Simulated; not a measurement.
# Ce (Fm-3m): thermal expansion from first principles, part 2 of 3

How much does Ce expand with temperature?

DFT PBE, scalar-relativistic, plane waves, PAW.

So far. Step 2 (Probe on a coarse mesh): The start is under -6.4 GPa at this level and looks like a metal on this mesh. Step 5 (Tight relaxation): The residual pressure is 3.2e-5 GPa, small enough for phonons.

## 6. The quasi-harmonic study, q-mesh 2×2×2

Thermal expansion follows from how the free energy of the vibrations (and of the electrons in a metal) changes with strain, so the program makes strained cells, their phonons and a fit in one run.

The input, input.yaml:

```yaml
crystal:
  lattice:
    - [0.0, 2.36405011, 2.36405011]
    - [2.36405011, 0.0, 2.36405011]
    - [2.36405011, 2.36405011, 0.0]
  atoms:
    - { symbol: Ce, position: [0.0, 0.0, 0.0] }
kpoints:
  mp_grid: { grid: [16, 16, 16] }
hamiltonian:
  xc: pbe
scf:
  occupations: { method: methfessel_paxton, width: 0.15 }
output:
  eigenvalues: true
phonons:
  method: dfpt
  qmesh: [2, 2, 2]
  temperatures: { t_max: 1200.0, t_step: 50 }
  thermal_expansion: {}
```

On the command line:

```sh
$ dft run input.yaml --threads 4 --pin off --max-ram 8192MiB --backend cpu --events-out ev --progress --plain --runs-dir out
```

Numbers of over 12 decimals in the logs are rounded to 6 here.

The program printed:

```text
[...]
Crystal: 1 atoms, lattice volume = 26.424 Å³
Basis set: ecut = 487.2 eV, 645 PW (Γ), exchange–correlation on 50×50×50 points (8 copies of the dense FFT grid, shifted against one another)
Bands: 16, of which v1, the nominal top of the filled ones, is band 6 counted from 1 (5 counted from 0)
Symmetry: 48 space group operations
[...]
k-points: 145 of 4096
[...]
SCF iter   1: F=—  HF=-6579.521623 eV  |F-HF|=—  |Δ(HF+E_count)|=         —  Δρ=2.59e-1  dr2=1.15e1  ethr=3.10e-3  ⟨swp⟩=5.6  Hψ=12039  notcnv=0
[...]
SCF iter  13: F=-6575.595094 eV  HF=-6575.595094 eV  |F-HF|=9.09e-13  |Δ(HF+E_count)|=  1.09e-11  S|Δr|=    0.00e0  Δρ=7.41e-8  dr2=2.57e-13  ethr=1.00e-12  ⟨swp⟩=10.9  Hψ=10452  notcnv=0
SCF 1 converged in 13 iterations: F = -6575.595094 eV  dr2 = 2.57e-13
[...]
relax step   1: F+E_penalty+E_count = -6575.59509358 eV  Δ(F+E_penalty+E_count) = +0.000e0 eV  max|allowed force component| = 0.000e0 eV/Å  Δτ_max = 0.0000 Å  (13 SCF iters, accepted)
SCF converged after 13 iterations
[...]
Free energy (F): -6575.595094 eV
[...]
Internal energy: -6575.597934 eV  (E = F + TS)
E sigma→0 (E₀):  -6575.595804 eV
Entropy (-TS):   0.002840 eV (2.840 meV/atom)
Fermi energy:    16.438324 eV
[...]
--- Stress (GPa, compression-positive) ---
       -0.001499      -0.000000       0.000000
       -0.000000      -0.001499       0.000000
        0.000000      -0.000000      -0.001499
  P = ⅓ Tr σ = -0.0015 GPa (-0.015 kbar)
--- Band table (eV; the first three rows and the last of 145) ---
  k-point 0: bands = [... 2 lower, 0.4832, 0.4832, 13.5388, 16.1974, 16.7949, 16.7949, 16.7949, 17.5580, ... 6 higher]
  k-point 1: bands = [... 2 lower, 0.4687, 0.4687, 13.7178, 16.1477, 16.7793, 16.8014, 16.8014, 17.4460, ... 6 higher]
  k-point 2: bands = [... 2 lower, 0.4276, 0.4276, 14.1777, 16.0502, 16.7339, 16.8212, 16.8212, 17.2785, ... 6 higher]
  k-point 144: bands = [... 2 lower, -1.4369, -0.6523, 15.2205, 16.4582, 16.4582, 16.6329, 17.0983, 17.0983, ... 6 higher]
── thermal expansion: 3 new cells, 3 in all ──
thermal expansion: relaxation of cell 2
thermal expansion: relaxation of cell 3
── thermal expansion: 2 new cells, 5 in all ──
thermal expansion: relaxation of cell 4
thermal expansion: lower-state search of cell 4
thermal expansion: electrons of cell 4
thermal expansion: phonons of cell 4
thermal expansion: relaxation of cell 5
thermal expansion: electrons of cell 1
thermal expansion: electrons of cell 2
thermal expansion: electrons of cell 3
thermal expansion: electrons of cell 5
thermal expansion: phonons of cell 5
── thermal expansion: 5 new cells, 10 in all ──
thermal expansion: relaxation of cell 6
thermal expansion: relaxation of cell 7
thermal expansion: relaxation of cell 8
thermal expansion: relaxation of cell 9
thermal expansion: relaxation of cell 10
thermal expansion: electrons of cell 6
thermal expansion: electrons of cell 7
thermal expansion: electrons of cell 8
thermal expansion: electrons of cell 9
thermal expansion: electrons of cell 10
thermal expansion: phonons of cell 6
thermal expansion: phonons of cell 7
--- Relaxed structure (1 steps of the walk, 1 accepted, 0 SCFs on fresh bases) ---
  F+E_penalty+E_count = -6575.59509358 eV   max|allowed force component| = 0.000e0 eV/Å
  atoms:
    - { symbol: Ce, position: [0.0, 0.0, 0.0] }
--- Thermal expansion: 10 cells in 3 rounds, 0 GPa ---
  no lower state was reached at cell 4; its state was not examined: fill_not_monotonic
  without vibrations: a 3.34294, b 3.34294, c 3.34294 Å, V 26.4163 Å³, B 40.46 GPa
  at 0 K: a 3.34415, b 3.34415, c 3.34415 Å, V 26.4449 Å³, B 40.02 GPa
  zero-point expansion: a +0.036, b +0.036, c +0.036, V +0.108 %
      T/K        a/Å        b/Å        c/Å       V/Å³ | expansion of a, b, c, V (1e-6/K)   | that of V in the mean from 25 °C | C_P, C_V (J/mol K of the cell) | B_T, B_S (GPa)
     0.00    3.34415    3.34415    3.34415    26.4449 |    0.00    0.00    0.00    0.00 |   15.33 |     0.000     0.000 |    40.02    40.02
   150.00    3.34595    3.34595    3.34595    26.4878 |    5.88    5.88    5.88   17.65 |   19.96 |    24.620    24.591 |    39.26    39.31
   298.15    3.34926    3.34926    3.34926    26.5663 |    7.37    7.37    7.37   22.10 |       - |    26.447    26.358 |    38.08    38.20
   400.00    3.35194    3.35194    3.35194    26.6301 |    8.35    8.35    8.35   25.06 |   23.59 |    27.388    27.239 |    37.19    37.40
   550.00    3.35655    3.35655    3.35655    26.7402 |   10.04   10.04   10.04   30.13 |   25.99 |    28.881    28.593 |    35.82    36.19
   700.00    3.36213    3.36213    3.36213    26.8737 |   12.18   12.18   12.18   36.54 |   28.80 |    30.740    30.220 |    34.39    34.98
   850.00    3.36894    3.36894    3.36894    27.0374 |   14.92   14.92   14.92   44.77 |   32.14 |    33.154    32.242 |    32.89    33.82
  1000.00    3.37733    3.37733    3.37733    27.2399 |   18.35   18.35   18.35   55.04 |   36.12 |    36.205    34.647 |    31.35    32.76
  1150.00    3.38765    3.38765    3.38765    27.4903 |   22.43   22.43   22.43   67.28 |   40.83 |    39.894    37.327 |    29.79    31.83
  1200.00    3.39157    3.39157    3.39157    27.5860 |   23.91   23.91   23.91   71.73 |   42.56 |    41.258    38.256 |    29.27    31.57
  the static fit leaves 0.001 meV an atom of the energies and, of the stresses, 0.000 GPa of each cell's largest along a strain (root mean squares over the cells), whose Pulay part it has at -0.003 GPa
  vibrations' free energy: its fit passes through its cells
  the electrons' free energy at temperature is in it; its fit leaves 0.0058 meV an atom at the most
  free energies summed between the sampled wave vectors
  estimated error of the fitted expansion in any direction: up to 0.120e-6/K, at 1200 K, with few degrees of freedom (an estimate, not a bound: it was exceeded on models of known expansion)
  by sums over the sampled wave vectors an expansion of the volume parts by up to 16.07e-6/K
  by a static energy of one degree less an expansion of the volume parts by up to 0.10e-6/K
  the FFT grids of the static calculations differ: 24 × 24 × 24, 25 × 25 × 25
```

Wall time 3.1 min (4 threads of Intel Xeon Platinum 8559C (Emerald Rapids), shared host); peak memory 1.6 GiB.

This step gave:

| Quantity | Value |
| --- | --- |
| pressure | -0.001499 GPa |
| volume expansion coefficient at 298 K | 22.11 1e-6/K |
| C_P at 298 K | 26.45 J/mol-atom/K |
| entropy at 298 K | 54.60 J/mol-atom/K |
| isothermal bulk modulus at 298 K | 38.08 GPa |
| Grüneisen parameter at 298 K | 0.5109 |
| volume at 298 K | 26.57 Å³/atom |
| principal linear expansion coefficients at 298 K | 7.368, 7.368, 7.368 1e-6/K |

Strained cells of the study; zero-point energy where phonons were solved; the pressures are stresses at a fixed cutoff and can carry an offset from the finite basis. Expansion cells, by row:

| cell | \|a\| (Å) | \|b\| (Å) | \|c\| (Å) | V (Å³/atom) | E - E_lowest (meV/atom) | pressure, compression positive (GPa) | gap (eV) | zero-point energy (meV/atom) |
| --- | --- | --- | --- | --- | --- | --- | --- | --- |
| 1 | 3.343 | 3.343 | 3.343 | 26.42 | 0 | -0.005 | - | - |
| 2 | 3.37 | 3.37 | 3.37 | 27.06 | 1.881 | -0.924 | - | - |
| 3 | 3.317 | 3.317 | 3.317 | 25.8 | 1.941 | 1.016 | - | - |
| 4 | 3.343 | 3.343 | 3.343 | 26.43 | 0 | -0.012 | - | 13.71 |
| 5 | 3.36 | 3.36 | 3.36 | 26.83 | 0.762 | -0.599 | - | 13.6 |
| 6 | 3.383 | 3.383 | 3.383 | 27.38 | 4.116 | -1.338 | - | 13.44 |
| 7 | 3.403 | 3.403 | 3.403 | 27.87 | 9.093 | -1.925 | - | 13.28 |
| 8 | 3.31 | 3.31 | 3.31 | 25.65 | 3.019 | 1.281 | - | - |
| 9 | 3.327 | 3.327 | 3.327 | 26.04 | 0.735 | 0.614 | - | - |
| 10 | 3.43 | 3.43 | 3.43 | 28.54 | 18.73 | -2.646 | - | - |

Quasi-harmonic; a, b, c are the run's own cell vectors. Expansion, by row:

| T (K) | a (Å) | b (Å) | c (Å) | alpha (deg) | beta (deg) | gamma (deg) | cell volume (Å³/cell) | alpha_a (1e-6/K) | alpha_b (1e-6/K) | alpha_c (1e-6/K) | alpha_V (1e-6/K) | C_P (J/mol-atom/K) | C_V (J/mol-atom/K) | S (J/mol-atom/K) | B_T (GPa) | B_S (GPa) | Grueneisen | extrapolation | fit error (1e-6/K) |
| --- | --- | --- | --- | --- | --- | --- | --- | --- | --- | --- | --- | --- | --- | --- | --- | --- | --- | --- | --- |
| 0 | 3.344 | 3.344 | 3.344 | 60 | 60 | 60 | 26.44 | 0 | 0 | 0 | 0 | 0 | 0 | 0 | 40.02 | 40.02 | - | 0 | 0 |
| 50 | 3.344 | 3.344 | 3.344 | 60 | 60 | 60 | 26.45 | 3.04 | 3.04 | 3.04 | 9.11 | 17.49 | 17.49 | 13.05 | 39.91 | 39.92 | 0.331 | 0 | 0.01 |
| 100 | 3.345 | 3.345 | 3.345 | 60 | 60 | 60 | 26.47 | 5.06 | 5.06 | 5.06 | 15.17 | 23.04 | 23.02 | 27.36 | 39.61 | 39.64 | 0.416 | 0 | 0.01 |
| 150 | 3.346 | 3.346 | 3.346 | 60 | 60 | 60 | 26.49 | 5.88 | 5.88 | 5.88 | 17.65 | 24.62 | 24.59 | 37.05 | 39.26 | 39.31 | 0.45 | 0 | 0.01 |
| 200 | 3.347 | 3.347 | 3.347 | 60 | 60 | 60 | 26.51 | 6.44 | 6.44 | 6.44 | 19.32 | 25.41 | 25.36 | 44.25 | 38.88 | 38.95 | 0.473 | 0 | 0.01 |
| 250 | 3.348 | 3.348 | 3.348 | 60 | 60 | 60 | 26.54 | 6.92 | 6.92 | 6.92 | 20.76 | 25.98 | 25.91 | 49.98 | 38.48 | 38.58 | 0.493 | 0 | 0.01 |
| 298.1 | 3.349 | 3.349 | 3.349 | 60 | 60 | 60 | 26.57 | 7.37 | 7.37 | 7.37 | 22.1 | 26.45 | 26.36 | 54.6 | 38.08 | 38.2 | 0.511 | 0 | 0.01 |
| 300 | 3.349 | 3.349 | 3.349 | 60 | 60 | 60 | 26.57 | 7.39 | 7.39 | 7.39 | 22.16 | 26.46 | 26.37 | 54.76 | 38.06 | 38.19 | 0.512 | 0 | 0.01 |
| 350 | 3.351 | 3.351 | 3.351 | 60 | 60 | 60 | 26.6 | 7.86 | 7.86 | 7.86 | 23.58 | 26.93 | 26.81 | 58.88 | 37.63 | 37.8 | 0.53 | 0 | 0.01 |
| 400 | 3.352 | 3.352 | 3.352 | 60 | 60 | 60 | 26.63 | 8.35 | 8.35 | 8.35 | 25.06 | 27.39 | 27.24 | 62.5 | 37.19 | 37.4 | 0.549 | 0 | 0.01 |
| 450 | 3.353 | 3.353 | 3.353 | 60 | 60 | 60 | 26.66 | 8.88 | 8.88 | 8.88 | 26.63 | 27.86 | 27.67 | 65.75 | 36.74 | 36.99 | 0.568 | 0 | 0.01 |
| 500 | 3.355 | 3.355 | 3.355 | 60 | 60 | 60 | 26.7 | 9.44 | 9.44 | 9.44 | 28.31 | 28.36 | 28.12 | 68.72 | 36.29 | 36.59 | 0.588 | 0 | 0.02 |
| 550 | 3.357 | 3.357 | 3.357 | 60 | 60 | 60 | 26.74 | 10.04 | 10.04 | 10.04 | 30.13 | 28.88 | 28.59 | 71.44 | 35.82 | 36.19 | 0.608 | 0 | 0.02 |
| 600 | 3.358 | 3.358 | 3.358 | 60 | 60 | 60 | 26.78 | 10.7 | 10.7 | 10.7 | 32.09 | 29.45 | 29.1 | 73.98 | 35.35 | 35.78 | 0.629 | 0 | 0.02 |
| 650 | 3.36 | 3.36 | 3.36 | 60 | 60 | 60 | 26.83 | 11.41 | 11.41 | 11.41 | 34.22 | 30.07 | 29.64 | 76.36 | 34.88 | 35.38 | 0.651 | 0 | 0.02 |
| 700 | 3.362 | 3.362 | 3.362 | 60 | 60 | 60 | 26.87 | 12.18 | 12.18 | 12.18 | 36.54 | 30.74 | 30.22 | 78.61 | 34.39 | 34.98 | 0.673 | 0 | 0.02 |
| 750 | 3.364 | 3.364 | 3.364 | 60 | 60 | 60 | 26.92 | 13.02 | 13.02 | 13.02 | 39.06 | 31.48 | 30.85 | 80.76 | 33.9 | 34.59 | 0.696 | 0 | 0.02 |
| 800 | 3.367 | 3.367 | 3.367 | 60 | 60 | 60 | 26.98 | 13.93 | 13.93 | 13.93 | 41.8 | 32.28 | 31.52 | 82.82 | 33.4 | 34.2 | 0.72 | 0 | 0.03 |
| 850 | 3.369 | 3.369 | 3.369 | 60 | 60 | 60 | 27.04 | 14.92 | 14.92 | 14.92 | 44.77 | 33.15 | 32.24 | 84.8 | 32.89 | 33.82 | 0.744 | 0 | 0.03 |
| 900 | 3.372 | 3.372 | 3.372 | 60 | 60 | 60 | 27.1 | 15.99 | 15.99 | 15.99 | 47.96 | 34.1 | 33.01 | 86.72 | 32.38 | 33.46 | 0.768 | 0 | 0.04 |
| 950 | 3.374 | 3.374 | 3.374 | 60 | 60 | 60 | 27.17 | 17.13 | 17.13 | 17.13 | 51.39 | 35.12 | 33.81 | 88.59 | 31.87 | 33.1 | 0.792 | 0 | 0.04 |
| 1000 | 3.377 | 3.377 | 3.377 | 60 | 60 | 60 | 27.24 | 18.35 | 18.35 | 18.35 | 55.04 | 36.2 | 34.65 | 90.42 | 31.35 | 32.76 | 0.817 | 0 | 0.04 |
| 1050 | 3.381 | 3.381 | 3.381 | 60 | 60 | 60 | 27.32 | 19.64 | 19.64 | 19.64 | 58.92 | 37.37 | 35.52 | 92.21 | 30.83 | 32.43 | 0.841 | 0 | 0.05 |
| 1100 | 3.384 | 3.384 | 3.384 | 60 | 60 | 60 | 27.4 | 21 | 21 | 21 | 63 | 38.6 | 36.41 | 93.98 | 30.3 | 32.12 | 0.865 | 0 | 0.05 |
| 1150 | 3.388 | 3.388 | 3.388 | 60 | 60 | 60 | 27.49 | 22.43 | 22.43 | 22.43 | 67.28 | 39.89 | 37.33 | 95.72 | 29.79 | 31.83 | 0.889 | 0 | 0.07 |
| 1200 | 3.392 | 3.392 | 3.392 | 60 | 60 | 60 | 27.59 | 23.91 | 23.91 | 23.91 | 71.73 | 41.26 | 38.26 | 97.45 | 29.27 | 31.57 | 0.912 | 0 | 0.12 |

Expansion coefficient against temperature; values in 1e-6/K:

| temperature (K) | volume | principal 1 |
| --- | --- | --- |
| 0 | 0 | 0 |
| 50 | 9.11 | 3.04 |
| 150 | 17.6 | 5.88 |
| 200 | 19.3 | 6.44 |
| 298 | 22.1 | 7.37 |
| 300 | 22.2 | 7.39 |
| 400 | 25.1 | 8.35 |
| 450 | 26.6 | 8.88 |
| 550 | 30.1 | 10.0 |
| 600 | 32.1 | 10.7 |
| 700 | 36.5 | 12.2 |
| 750 | 39.1 | 13.0 |
| 850 | 44.8 | 14.9 |
| 900 | 48.0 | 16.0 |
| 1000 | 55.0 | 18.4 |
| 1050 | 58.9 | 19.6 |
| 1150 | 67.3 | 22.4 |
| 1200 | 71.7 | 23.9 |

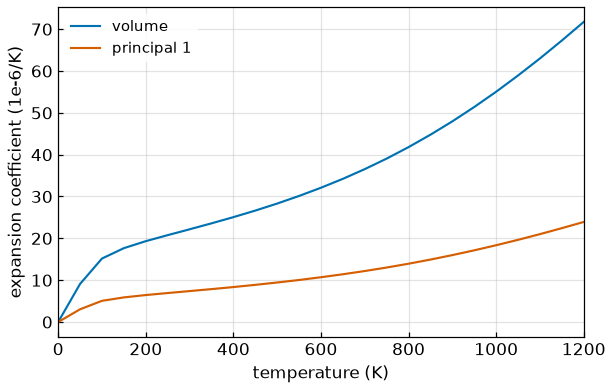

Expansion coefficient against temperature.

At 298 K the volume expansion is 22.1 × 10⁻⁶/K and B_T is 38.1 GPa. The q-mesh is coarse, so this is a first estimate. The program raised the cutoff to 487.2 eV by itself: with no cutoff typed, the study takes about 1.16 times the default for its relaxations and scales it with the volume for the phonons.

[end of part 2 of 3]

[Logs are printed without paths, hosts, clocks, repeated set-up lines and the standing remarks that a program may print on its own settings, such as how far it seeks lower states.]

[Hosts, paths, dates, database ids (printed as entryN), source tags and the programs' standing remarks are cut or masked in the printed files.]

[A step with changed settings may run another functional than the one named; its input shows which.]

[Pressures of single members of a volume series are the stress at the run's cutoff; with an incomplete basis they can lie off −dE/dV of the same runs, and they are not shown converged.]
